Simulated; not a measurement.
**LaAg (Pm-3m): following an unstable mode**

Wanted: the energy along a soft mode of LaAg (Pm-3m) and the structure at the end.

Main program and level: unnamed code; DFT PBEsol, scalar-relativistic, plane waves, PAW; PAW set soft_1.

**1. Starting point**

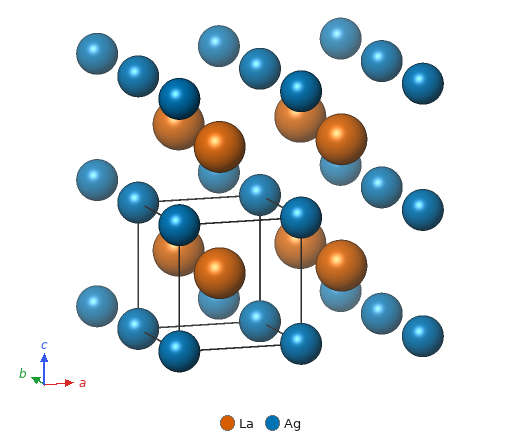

The cell as given, slightly off an axis (lanthanum orange, silver blue). 2×2×2 cells are drawn. Some periodic images of atoms are drawn too.

**2. Phonons on a q mesh**

The cell comes from relaxations at this level that are not shown. Stability and thermal properties need the whole zone. Linear response on a 4×4×4 q mesh gives force constants as far as a supercell of that size would.

The input, input.yaml:

```yaml
crystal:
  lattice:
    - [3.7526062995, 0.0, 0.0]
    - [0.0, 3.7526062995, 0.0]
    - [0.0, 0.0, 3.7526062995]
  atoms:
    - { symbol: La, position: [0.5, 0.5, 0.5] }
    - { symbol: Ag, position: [0.0, 0.0, 0.0] }
kpoints:
  mp_grid: { grid: [12, 12, 12] }
hamiltonian:
  xc: pbesol
  pseudopotentials: { kind: paw, paw: { folder: soft_1 }, xc_functional: pbe }
scf:
  occupations: { method: methfessel_paxton, width: 0.2 }
output:
  eigenvalues: true
phonons:
  method: dfpt
  qmesh: [4, 4, 4]
  temperatures: { t_max: 1000, t_step: 50 }
  qpath:
    path:
      - [[0.0, 0.0, 0.0], [0.0, 0.5, 0.0], [0.5, 0.5, 0.0], [0.0, 0.0, 0.0], [0.5, 0.5, 0.5], [0.0, 0.5, 0.0]]
      - [[0.5, 0.5, 0.5], [0.5, 0.5, 0.0]]
    npoints: 10
```

Launch:

```
> dft run input.yaml --threads 4 --pin off --max-ram 10240MiB --backend cpu --events-out ev --progress --plain --runs-dir out
```

Numbers of over 12 decimals in the logs are rounded to 6 here.

What it wrote:

```text
Engine: dft, aarch64-unknown-linux-gnu
Pseudopotentials: kind: paw
Pseudopotential: La, paw, valence charge 11, recommended cutoff 420 eV (normal), soft_1/La.paw
Pseudopotential: Ag, paw, valence charge 19, recommended cutoff 420 eV (normal), soft_1/Ag.paw
Functional definition: PBEsol
  exchange = pbesol_x
  correlation = pbesol_c
Crystal: 2 atoms, lattice volume = 52.844 Å³
Basis set: ecut = 420 eV, 1021 PW (Γ), exchange–correlation on 54×54×54 points (8 copies of the dense FFT grid, shifted against one another)
Bands: 19, of which v1, the nominal top of the filled ones, is band 15 counted from 1 (14 counted from 0)
Symmetry: 48 space group operations
k-points: 84 of 1728
Non-local potential: La, projectors of the file, l = 0: 3, l = 1: 2, l = 2: 2, l = 3: 3
Non-local potential: Ag, projectors of the file, l = 0: 3, l = 1: 2, l = 2: 2, l = 3: 1
PAW form: soft (Blöchl's): semilocal exchange-correlation on the pseudo side does not see the compensation charge
PAW frozen core: La, regenerated for the run's functional, and the local potential with it (the file was generated under x = pbe(κ = 0.804, μ = 0.219515), c = pbe(β = 0.066725))
PAW frozen core: Ag, regenerated for the run's functional, and the local potential with it (the file was generated under x = pbe(κ = 0.804, μ = 0.219515), c = pbe(β = 0.066725))
PAW one-centre angular grid: La, 590 points (default); XC on 64 Gauss nodes
PAW one-centre angular grid: Ag, 590 points (default); XC on 64 Gauss nodes
Initial density: superposition of atomic densities (chi_scale 0.1, normalization cell, long waves kept (reshape's long-wave potential 0.00 eV rms))
Initial wavefunctions: pseudopotential atomic-orbital guess
Functional: x = pbesol(κ = 0.804, μ = 0.123457), c = pbesol(β = 0.046)
SCF iter   1: F=—  HF=-13689.247779 eV  |F-HF|=—  |Δ(HF+E_count)|=         —  Δρ=2.43e-1  dr2=5.18e1  ethr=3.10e-3  ⟨swp⟩=5.9  Hψ=21690  notcnv=0  defer=19
automatic band count: the SCF goes on with 23 bands, as 19 were too few: the levels above may hold too much charge
automatic band count: the SCF goes on with 31 bands, as 23 were too few: they end inside the smearing window of the response
preconditioner: auto → Kerker (q_TF=auto, 2.483 Å⁻¹)  [metal: Δε(μ)=0.003 eV  Ē_g=10.339 eV  σ=0.200 eV  W_gap=0.01  n_scr=18 (ndim 8)  ℏωp=22.8 eV  f_vac=0.000  D(μ)=4.92/eV (n_scr^D=80)]
SCF iter   2: F=—  HF=-13686.404333 eV  |F-HF|=—  |Δ(HF+E_count)|=    2.84e0  S|Δr|=    0.00e0  Δρ=1.35e-1  dr2=1.68e1  ethr=3.10e-3  ⟨swp⟩=2.2  Hψ=4969  notcnv=0  defer=275
SCF iter   3: F=—  HF=-13684.868654 eV  |F-HF|=—  |Δ(HF+E_count)|=    1.54e0  S|Δr|=    0.00e0  Δρ=6.24e-2  dr2=3.73e0  ethr=3.10e-3  ⟨swp⟩=2.0  Hψ=4307  notcnv=0  defer=283
SCF iter   4: F=—  HF=-13684.342727 eV  |F-HF|=—  |Δ(HF+E_count)|=   5.26e-1  S|Δr|=    0.00e0  Δρ=2.34e-2  dr2=4.28e-1  ethr=3.10e-3  ⟨swp⟩=2.3  Hψ=4159  notcnv=0  defer=292
SCF iter   5: F=—  HF=-13684.250203 eV  |F-HF|=—  |Δ(HF+E_count)|=   9.25e-2  S|Δr|=    0.00e0  Δρ=9.77e-3  dr2=7.32e-2  ethr=1.43e-3  ⟨swp⟩=2.0  Hψ=4013  notcnv=0  defer=316
SCF iter   6: F=—  HF=-13684.226451 eV  |F-HF|=—  |Δ(HF+E_count)|=   2.38e-2  S|Δr|=    0.00e0  Δρ=2.65e-3  dr2=4.33e-3  ethr=2.44e-4  ⟨swp⟩=2.0  Hψ=4033  notcnv=0  defer=318
SCF iter   7: F=—  HF=-13684.225335 eV  |F-HF|=—  |Δ(HF+E_count)|=   1.12e-3  S|Δr|=    0.00e0  Δρ=1.31e-3  dr2=1.54e-3  ethr=1.44e-5  ⟨swp⟩=2.0  Hψ=4086  notcnv=0  defer=318
SCF iter   8: F=—  HF=-13684.225040 eV  |F-HF|=—  |Δ(HF+E_count)|=   2.96e-4  S|Δr|=    0.00e0  Δρ=5.43e-4  dr2=2.95e-4  ethr=5.12e-6  ⟨swp⟩=1.2  Hψ=2343  notcnv=0  defer=318
SCF iter   9: F=—  HF=-13684.224967 eV  |F-HF|=—  |Δ(HF+E_count)|=   7.33e-5  S|Δr|=    0.00e0  Δρ=7.33e-5  dr2=2.90e-6  ethr=9.84e-7  ⟨swp⟩=2.5  Hψ=2902  notcnv=0  defer=318
SCF iter  10: F=—  HF=-13684.224963 eV  |F-HF|=—  |Δ(HF+E_count)|=   3.79e-6  S|Δr|=    0.00e0  Δρ=2.25e-5  dr2=4.75e-7  ethr=9.66e-9  ⟨swp⟩=2.0  Hψ=3451  notcnv=0  defer=318
SCF iter  11: F=—  HF=-13684.224963 eV  |F-HF|=—  |Δ(HF+E_count)|=   1.06e-7  S|Δr|=    0.00e0  Δρ=7.82e-6  dr2=5.71e-8  ethr=1.58e-9  ⟨swp⟩=1.6  Hψ=2478  notcnv=0  defer=318
SCF iter  12: F=—  HF=-13684.224963 eV  |F-HF|=—  |Δ(HF+E_count)|=   1.54e-8  S|Δr|=    0.00e0  Δρ=8.35e-7  dr2=4.90e-10  ethr=1.90e-10  ⟨swp⟩=2.2  Hψ=2910  notcnv=0  defer=318
SCF iter  13: F=-13684.224963 eV  HF=-13684.224963 eV  |F-HF|=5.46e-12  |Δ(HF+E_count)|=  2.13e-10  S|Δr|=    0.00e0  Δρ=1.10e-7  dr2=6.87e-12  ethr=1.00e-12  ⟨swp⟩=11.7  Hψ=14974  notcnv=0
SCF 1 converged in 13 iterations: F = -13684.224963 eV  dr2 = 6.87e-12
  greatest PAW one-centre occupation: 1.001 electrons in one spin orbital (limit 2), on the Ag atom at site 1 (counted from 0), in its partial waves of l = 0
Initial density: read from a saved state, or passed on in memory by an earlier SCF of this step, an earlier step, the calling program or the single point that the run made first
iter 1 solved again at ethr=2.47e-8 eV; its pass at ethr=3.10e-3 eV (dr2=7.40e-6 eV) is discarded
SCF iter   1: F=—  HF=-13684.224961 eV  |F-HF|=—  |Δ(HF+E_count)|=         —  Δρ=1.44e-7  dr2=5.93e-12  ethr=2.47e-8  ⟨swp⟩=3.9  Hψ=11563  notcnv=0
eigensolver tolerance schedule: the retry pair's looser diagonalisation over-reported the residual by 1249536.14 of it (diagonalisation noise at an unbounded share of the residual, at the tolerance the schedule requests for it); recorded, not acted on — ethr = c·dr2/N_el stays at c = 1.0e-1
preconditioner: auto → Kerker (q_TF=auto, 2.483 Å⁻¹)  [metal: Δε(μ)=0.011 eV  Ē_g=8.929 eV  σ=0.200 eV  W_gap=0.05  n_scr=18 (ndim 8)  ℏωp=22.8 eV  f_vac=0.000  D(μ)=1.97/eV (n_scr^D=18)]
SCF iter   2: F=—  HF=-13684.224963 eV  |F-HF|=—  |Δ(HF+E_count)|=   2.01e-6  S|Δr|=    0.00e0  Δρ=9.60e-8  dr2=3.35e-12  ethr=1.00e-12  ⟨swp⟩=6.1  Hψ=7114  notcnv=0
SCF iter   3: F=-13684.224963 eV  HF=-13684.224963 eV  |F-HF|=3.64e-12  |Δ(HF+E_count)|=  1.82e-12  S|Δr|=    0.00e0  Δρ=5.33e-8  dr2=9.64e-13  ethr=1.00e-12  ⟨swp⟩=1.0  Hψ=3544  notcnv=0
SCF 2 converged in 3 iterations: F = -13684.224963 eV  dr2 = 9.64e-13
phonons: the bands overlap, so this run is a metal and interpolates without the dipole-dipole term. If the crystal is really an insulator or semiconductor, its LO-TO splitting is missing
NSCF: frozen V_eff on 84 k-points
WARN: eigensolver did not converge (k=0): 1 band(s) unlocked after 20 sweeps at ethr=1.46e-12 eV (storage-precision floor; scheduled 1.00e-12 eV) (lowest unlocked band 30, counted from 0; max residual 1.46e-4 eV among the unlocked bands, 1.46e-4 eV over every band; other slots of this pass that fall short are told together in one closing line; warning suppressed until the next SCF loop or pass starts)
WARN: eigensolver did not converge in 2 slots of this pass, the one above among them; of largest residual over every band (k=0): 1 band(s) unlocked (lowest unlocked band 30, counted from 0; max residual 1.46e-4 eV among the unlocked bands, 1.46e-4 eV over every band); of lowest unlocked band (k=0): band 30
NSCF: frozen V_eff on 196 k-points
DFPT response loops at q = (0, 0, 0) (fractional): preconditioner auto → Kerker (q_TF=auto, 2.483 Å⁻¹) (partly filled bands, converged f_vac=0.000); β = 1.00, the filter's whole step (`scf.mixing.beta` (0.50) is not read by the response loops under this deck's `scf.mixing.preconditioner`; to damp them name `kerker` or `kerker_dos`, under which they read `scf.mixing.beta`, and type it under 1.00, their step now; both keys bind the ground state too); Broyden in place of MSR1
NSCF: frozen V_eff on 1176 k-points
DFPT response loops at q = (0, 0, 0.25) (fractional): mixed as the last ones told, above
NSCF: frozen V_eff on 686 k-points
DFPT response loops at q = (0, 0, -0.5) (fractional): mixed as the last ones told, above
NSCF: frozen V_eff on 2016 k-points
DFPT response loops at q = (0, 0.25, 0.25) (fractional): mixed as the last ones told, above
NSCF: frozen V_eff on 1176 k-points
DFPT response loops at q = (0, 0.25, -0.5) (fractional): mixed as the last ones told, above
NSCF: frozen V_eff on 686 k-points
DFPT response loops at q = (0, -0.5, -0.5) (fractional): mixed as the last ones told, above
NSCF: frozen V_eff on 1872 k-points
DFPT response loops at q = (0.25, 0.25, 0.25) (fractional): mixed as the last ones told, above
NSCF: frozen V_eff on 2016 k-points
DFPT response loops at q = (0.25, 0.25, -0.5) (fractional): mixed as the last ones told, above
NSCF: frozen V_eff on 1176 k-points
DFPT response loops at q = (0.25, -0.5, -0.5) (fractional): mixed as the last ones told, above
NSCF: frozen V_eff on 392 k-points
DFPT response loops at q = (-0.5, -0.5, -0.5) (fractional): mixed as the last ones told, above
SCF converged after 13 iterations
Stability not checked: this state was not tested for a lower state beside it, because cold or Methfessel-Paxton smearing, or corrected tetrahedra, fill the levels in a way that the test cannot read (fill_not_monotonic; see scf.lower_state_search)
Free energy (F): -13684.224963 eV
Harris-Foulkes:  -13684.224963 eV  (|F-HF|=5.46e-12)
Internal energy: -13684.227410 eV  (E = F + TS)
E sigma→0 (E₀):  -13684.225575 eV
Entropy (-TS):   0.002447 eV (1.224 meV/atom)
Fermi energy:    13.383075 eV
--- Per-component energies (eV) ---
  E_band       = -339.651831
  E_kinetic    = 653.409223
  E_local      = -3159.399839  (includes V_loc(G=0)·N_el)
  E_nonlocal   = 122.752240
  E_hartree    = 1481.991922
  E_xc         = -300.061808
  E_vxc        = -345.756589  (∫ρ·V_xc dr)
  E_paw        = -9216.412073  (= ΣΔE_a)
  E_vpaw       = -574.641166  (= ΣTr[D̂ρ^β])
  E_aug_tail   = 0.000362  (compensation charges beyond the density's cutoff)
  E_ewald      = -3266.999214
  E_core_change = 0.491776  (= ΣΔE_core)
  E_smearing   = 0.002447  (= −TS)
  E_closure    = -0.000000  (closes the sum)
  Σ components = -13684.224963   (vs F -13684.224963, Δ=0.00e0)
--- Band table (eV; the first three rows and the last of 84) ---
  k-point 0: bands = [... 11 lower, 8.6888, 8.6888, 8.6888, 13.5466, 13.5466, 14.9678, 14.9678, 14.9678, ... 12 higher]
  k-point 1: bands = [... 11 lower, 8.6871, 8.6871, 8.6924, 13.5262, 13.6065, 14.9269, 14.9658, 14.9658, ... 12 higher]
  k-point 2: bands = [... 11 lower, 8.6833, 8.6833, 8.7024, 13.4692, 13.7282, 14.8062, 14.9558, 14.9558, ... 12 higher]
  k-point 83: bands = [... 11 lower, 9.1010, 9.1010, 11.5995, 11.5995, 11.5995, 13.4475, 15.0191, 15.0191, ... 12 higher]
--- Phonons (Γ-DFPT): 2 representative perturbations + reference (Σ response iterations 6) ---
  ASR residual: 2.257e-5 → 0.000e0 eV/Å²; symmetrization residual: 3.629e-6 eV/Å²
  ASR residual per site (eV/Å²): 1.45e-5 2.26e-5
  Γ frequencies (cm⁻¹): 0.00 0.00 0.00 103.69 103.69 103.69
--- Phonons (arbitrary-q DFPT): 10 irreducible q on the 4×4×4 mesh ---
  q = [0.0000, 0.0000, 0.0000] (star 1, of the zone-centre solve; hermiticity 3.02e-6, symmetrization 2.93e-11): -0.00 -0.00 -0.00 103.69 103.69 103.69
  q = [0.0000, 0.0000, 0.2500] (star 6, 4 solved perturbations in 1848 linear systems a pass and spin channel, the states on 588 of 1728 k-point pairs; hermiticity 8.19e-6, symmetrization 6.72e-13): 36.07 36.07 60.27 96.90 96.90 97.51
  q = [0.0000, 0.0000, -0.5000] (star 3, 4 solved perturbations in 1078 linear systems a pass and spin channel, the states on 343 of 1728 k-point pairs; hermiticity 1.09e-13, symmetrization 4.13e-12): 64.70 64.70 70.80 79.50 79.50 99.52
  q = [0.0000, 0.2500, 0.2500] (star 12, 4 solved perturbations in 3108 linear systems a pass and spin channel, the states on 1008 of 1728 k-point pairs; hermiticity 3.66e-6, symmetrization 8.29e-13): 26.50 45.30 72.55 86.64 89.12 103.22
  q = [0.0000, 0.2500, -0.5000] (star 12, 6 solved perturbations on 588 of 1728 k-point pairs; hermiticity 1.54e-6, symmetrization 1.91e-13): 23.75 47.50 57.37 77.40 95.44 106.22
  q = [0.0000, -0.5000, -0.5000] (star 3, 4 solved perturbations in 1078 linear systems a pass and spin channel, the states on 343 of 1728 k-point pairs; hermiticity 4.72e-6, symmetrization 6.76e-13): -23.22 -23.22 53.36 75.33 107.14 107.14
  q = [0.2500, 0.2500, 0.2500] (star 8, 2 solved perturbations on 936 of 1728 k-point pairs; hermiticity 1.97e-6, symmetrization 4.85e-12): 43.39 43.39 55.70 91.94 94.80 94.80
  q = [0.2500, 0.2500, -0.5000] (star 12, 4 solved perturbations in 3108 linear systems a pass and spin channel, the states on 1008 of 1728 k-point pairs; hermiticity 1.47e-6, symmetrization 2.29e-12): 29.66 46.52 68.76 74.27 91.30 102.07
  q = [0.2500, -0.5000, -0.5000] (star 6, 4 solved perturbations in 1848 linear systems a pass and spin channel, the states on 588 of 1728 k-point pairs; hermiticity 4.18e-7, symmetrization 1.35e-12): 34.58 34.58 64.26 72.00 101.17 101.17
  q = [-0.5000, -0.5000, -0.5000] (star 1, 2 solved perturbations on 196 of 1728 k-point pairs; hermiticity 6.57e-14, symmetrization 2.93e-11): 64.76 64.76 64.76 95.70 95.70 95.70
  sum rule: each row above includes the acoustic sum rule's correction from the zone centre's row sums; it moved no ω² by more than (0.24 cm⁻¹)²
  mesh force constants: q→R imaginary residual 3.10e-18; ASR residual 2.257e-5 → 0.000e0 eV/Å²; symmetrization residual 2.220e-15 eV/Å²
  interpolated dispersion: 62 rows × 6 modes
  density of states and harmonic sums: on the 16×16×16 q-mesh, interpolated from the force constants of a 4×4×4 supercell (no non-analytic term)
  largest difference from the sums on the solved wave vectors: F 2.71e-2 eV, S 3.24e-5 and C_V 5.53e-6 eV/K
  zero-point energy: 0.025653 eV/cell   skipped modes (ω ≤ 0): 23, of them read as no rigid motion or as one in doubt: 20 (7.764e-2 modes/cell left out, lowest -23.22 cm⁻¹)   left out of the sums: 1.31e-2 of the cell's modes: C_V's classical limit lies that fraction below 3 k_B per atom; for a crystal, a wire or a layer, F and S can be off by more, and a phonons.interpolated_qmesh denser along its periods is the remedy for the sampling
```

The job ended after 7.4 min (4 threads of Arm Neoverse V2, shared host; peak memory 3.2 GiB).

Numbers from this step:

```
volume per atom                                         : 26.42 Å³
gap on the k-mesh                                       : 0 eV
sum-rule residual before enforcement                    : 2.26e-5 eV/Å²
lowest frequency on the path                            : -23.22 cm⁻¹
point group                                             : m-3m
highest frequency on the path or at a solved wavevector : 107.1 cm⁻¹
highest optical mode at the zone centre (no LO-TO term) : 103.7 cm⁻¹
lowest optical zone-centre mode                         : 103.7 cm⁻¹
lowest mode on the q mesh (acoustic modes at Γ apart)   : -23.22 cm⁻¹
```

Frequencies (cm⁻¹) solved at each irreducible wavevector; negative means imaginary. Frequencies by wavevector, by row:

```
q in reciprocal lattice units  star  mode 1  mode 2  mode 3  mode 4  mode 5  mode 6
                        0 0 0     1       0       0       0   103.7   103.7   103.7
                     0 0 0.25     6    36.1    36.1    60.3    96.9    96.9    97.5
                     0 0 -0.5     3    64.7    64.7    70.8    79.5    79.5    99.5
                  0 0.25 0.25    12    26.5    45.3    72.5    86.6    89.1   103.2
                  0 0.25 -0.5    12    23.8    47.5    57.4    77.4    95.4   106.2
                  0 -0.5 -0.5     3   -23.2   -23.2    53.4    75.3   107.1   107.1
               0.25 0.25 0.25     8    43.4    43.4    55.7    91.9    94.8    94.8
               0.25 0.25 -0.5    12    29.7    46.5    68.8    74.3    91.3   102.1
               0.25 -0.5 -0.5     6    34.6    34.6    64.3      72   101.2   101.2
               -0.5 -0.5 -0.5     1    64.8    64.8    64.8    95.7    95.7    95.7
```

Interpolated from a 4×4×4 q mesh. The phonon branches at the labelled points (cm⁻¹):

```
    point  branch 1  branch 2  branch 3  branch 4  branch 5  branch 6
        Γ         0         0         0       104       104       104
        X        65        65        71        80        80       100
        M       -23       -23        53        75       107       107
        Γ         0         0         0       104       104       104
        R        65        65        65        96        96        96
        X        65        65        71        80        80       100
jump to R        65        65        65        96        96        96
        M       -23       -23        53        75       107       107
```

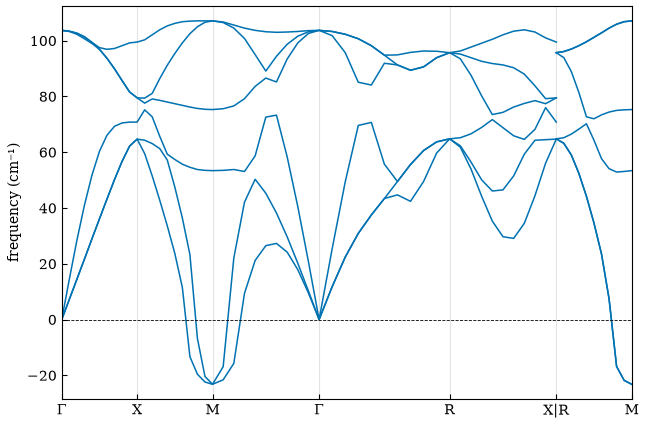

Phonon branches along the path.

Symmetry leaves 10 wavevectors to solve. The lowest mode among them, the acoustic zeros apart, lies at q = (0, -0.5, -0.5) and is imaginary, 23.2i cm⁻¹, so the energy falls along it.

**3. The mode frozen in, largest atomic shift 0 Å**

The mode followed lies at q = (0, -0.5, -0.5) with frequency 23.2i cm⁻¹ and is 2-fold degenerate, the softest among the wavevectors solved. At small amplitude the distorted cell has space group no. 65 by a symmetry search on the positions. The undistorted cell that holds it gives the zero of energy on the same k mesh.

System of this step: LaAg. The structure is cubic, space group Pm-3m (No. 221). Conventional cell: a = 3.753 Å, b = 3.753 Å, c = 3.753 Å, α = 90.00°, β = 90.00°, γ = 90.00°. Nearest to La lie 8 Ag at 3.25 Å. Nearest to Ag lie 8 La at 3.25 Å. Farther neighbours are not listed.

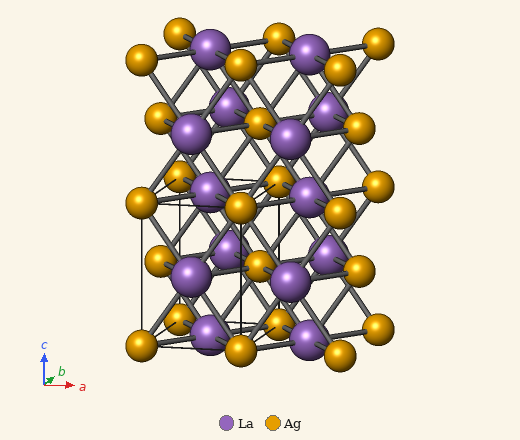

The cell of this step (lanthanum purple, silver orange). 2×1×2 cells are drawn. Some periodic images of atoms are drawn too.

input.yaml, the sections that differ from step 2:

```yaml
crystal:
  lattice:
    - [-3.7526062995, 0.0, 0.0]
    - [0.0, -3.7526062995, -3.7526062995]
    - [0.0, -3.7526062995, 3.7526062995]
  atoms:
    - { symbol: La, position: [0.5, 0.0, 0.5] }
    - { symbol: La, position: [0.5, 0.5, 0.0] }
    - { symbol: Ag, position: [0.0, 0.5, 0.5] }
    - { symbol: Ag, position: [0.0, 0.0, 0.0] }
kpoints:
  mp_grid: { grid: [12, 8, 8] }
output:
  forces: true
  stress: true
  eigenvalues: true
# hamiltonian, scf: as in step 2
# phonons: removed
```

What it wrote:

```text
[...]
Crystal: 4 atoms, lattice volume = 105.689 Å³
Basis set: ecut = 420 eV, 2045 PW (Γ), exchange–correlation on 54×72×72 points (8 copies of the dense FFT grid, shifted against one another)
Bands: 36, of which v1, the nominal top of the filled ones, is band 30 counted from 1 (29 counted from 0)
Symmetry: 32 space group operations
[...]
k-points: 105 of 768
[...]
k-point 0: bands = [... 26 lower, 9.0886, 10.7172, 13.5457, 13.5466, 14.2439, 14.2439, 14.2640, 14.9516, ... 20 higher]
  k-point 1: bands = [... 26 lower, 9.0503, 10.7327, 13.5471, 13.5945, 13.7142, 14.2773, 14.6258, 14.9148, ... 20 higher]
  k-point 2: bands = [... 26 lower, 8.9411, 10.7324, 13.1784, 13.5594, 13.7375, 14.3574, 14.7109, 14.7144, ... 20 higher]
  k-point 104: bands = [... 26 lower, 10.7168, 10.7168, 14.2439, 14.2439, 14.2464, 14.2464, 14.2664, 14.2664, ... 20 higher]
[key lines of the parts left out:]
SCF converged after 11 iterations
Free energy (F): -27368.447066 eV
Fermi energy:    13.370296 eV
P = ⅓ Tr σ = -0.0033 GPa (-0.033 kbar)
```

Run time: 9.6 s. Hardware: 4 threads; peak memory 0.74 GiB.

This step gave:

- pressure: -0.003307 GPa
- energy from the undistorted cell: 0 meV/atom

The run ends at a pressure of 0.00 GPa.

(Part 1 of 3 ends here.)

[Logs are printed without paths, hosts, clocks, repeated set-up lines and the standing remarks that a program may print on its own settings, such as how far it seeks lower states.]

[Hosts, paths, dates, database ids (printed as entryN), source tags and the programs' standing remarks are cut or masked in the printed files.]
